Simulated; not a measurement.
# CH2O: single-point calculation

CH2O, computed with RKS B3LYP-D4/def2-TZVPPD.

The geometry comes from this level: PBE0-D4/def2-TZVP.

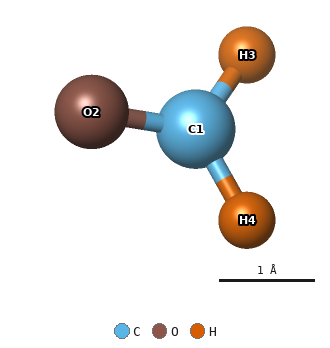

The input geometry (ball-and-stick view, seen at a tilt; atoms are numbered from 1 in the order of the input). Bond lengths as drawn: C–H 1.11 Å and C–O 1.20 Å.

Results in brief:

| quantity | value |
| --- | --- |
| outcome | converged |
| total energy | −3117.2644 eV |
| mean-field energy | −3117.2253 eV |
| dispersion energy | −0.0391 eV |
| SCF solution under orbital rotations | stable |
| hardware | 4 threads of AMD EPYC, 15 GiB of memory available, shared host |
| peak memory | 0.42 GiB |

Input file:
```yaml
crystal:
  periodic: [false, false, false]
  atoms:
    - {symbol: C, position_ang: [-0.158309, -0.208614, -1.376210]}
    - {symbol: O, position_ang: [-0.230317, 0.958908, -1.622526]}
    - {symbol: H, position_ang: [0.808499, -0.751567, -1.378529]}
    - {symbol: H, position_ang: [-1.054285, -0.814334, -1.131544]}
basis:
  gaussian: {orbitals: "def2-TZVPPD.json"}
hamiltonian: {xc: {name: B3LYP}, dispersion: d4}
```

Command:
```bash
dft run in.yaml --threads 4 --pin off --events-out ev --progress --plain --max-ram 9574MiB
```

Log:
```
Functional definition: B3LYP
  name "B3LYP"
  cite "Stephens, Devlin, Chabalowski & Frisch, J. Phys. Chem. 98, 11623 (1994) doi:10.1021/j100096a001"
  cite "Becke, Phys. Rev. A 38, 3098 (1988) doi:10.1103/PhysRevA.38.3098"
  cite "Lee, Yang & Parr, Phys. Rev. B 37, 785 (1988) doi:10.1103/PhysRevB.37.785"
  cite "Vosko, Wilk & Nusair, Can. J. Phys. 58, 1200 (1980) doi:10.1139/p80-159"
  parameter a0 = 0.2
  parameter ax = 0.72
  parameter ac = 0.81
  exchange = (1 - a0 - ax)*slater_x + ax*b88_x + a0*exact_x
  correlation = (1 - ac)*vwn_rpa_c + ac*lyp_c
476 factors; their error is unknown
mean field evaluation 1: about -3113.8122 eV, gradient 4.4e1 eV
mean field evaluation 2: about -3105.2439 eV, gradient 8.1e1 eV
mean field evaluation 4: about -3117.2097 eV, gradient 2.9e0 eV
mean field evaluation 8: about -3117.2251 eV, gradient 6.2e-2 eV
mean field -3117.22511935 eV, -114.5559102049 hartree, gradient 5.0e-5 eV, S^2 0.000000; 0 other end points of the search recorded, 0 dependent functions left out
reference -3117.22533026 eV, -114.5559179558 hartree; 8, 8 occupied and 103, 103 virtual orbitals, 476 factors
Total energy: -3117.26441876 eV, -114.5573544317 hartree
```

The B3LYP-D4/def2-TZVPPD run behind this (4 atoms in its input) took 0.2 s (wall time) on 4 threads of AMD EPYC 9R45. The machine was shared with other jobs. The program was a development build.
